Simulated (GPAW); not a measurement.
# X-ray absorption near the Li K edge of LiPb with and without a core hole

LiPb, cubic, space group Pm3̄m (No. 221); a = 3.522 Å. The absorbing Li atom has eight Pb at 3.05 Å and six Li at 3.52 Å as nearest neighbours. GPAW gave the spectrum, with LDA and dipole transitions into the empty bands. The lines are broadened by a Gaussian of 0.9 eV full width that widens to 3.5 eV at 25 eV.

Both curves are for the same site and scaled to the same mean over the first 20 eV, so a change of the whole doesn't show. Each counts energy from its own Fermi level.

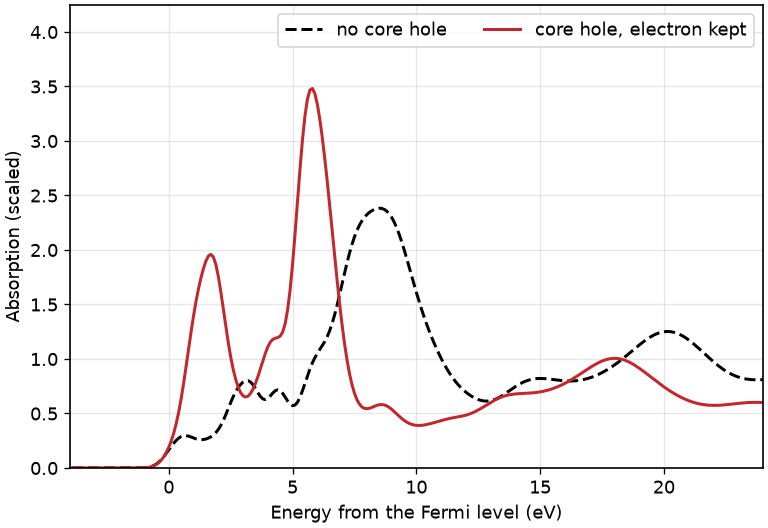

With the hole, the first 6 eV of the scaled curve hold 2.6 times the weight that they hold without it. Point by point the curves differ by up to 74 % of the greatest height. One expects this: the hole pulls the empty states of its own atom down. The holes repeat every 6.1 Å, close enough that they may still act on each other.

Unless a measurement is named, the values are calculated.

What the underlying runs cost (GPAW, LDA, LiPb, cutoff 500 eV), all on 4 MPI ranks of AMD EPYC 9R14 (Zen 4), shared host:

| run | atoms | k-mesh | spectrum's k-mesh | empty bands | core hole | wall time |
| --- | --- | --- | --- | --- | --- | --- |
| SCF | 2 | 7×7×7 | – | – | – | 4.8 s |
| core-level spectrum | 2 | 10×10×10 | 9×9×9 | 29 | – | 20 s |
| core-level spectrum | 8 | 5×5×5 | 6×6×6 | 107 | XCH | 57 s |
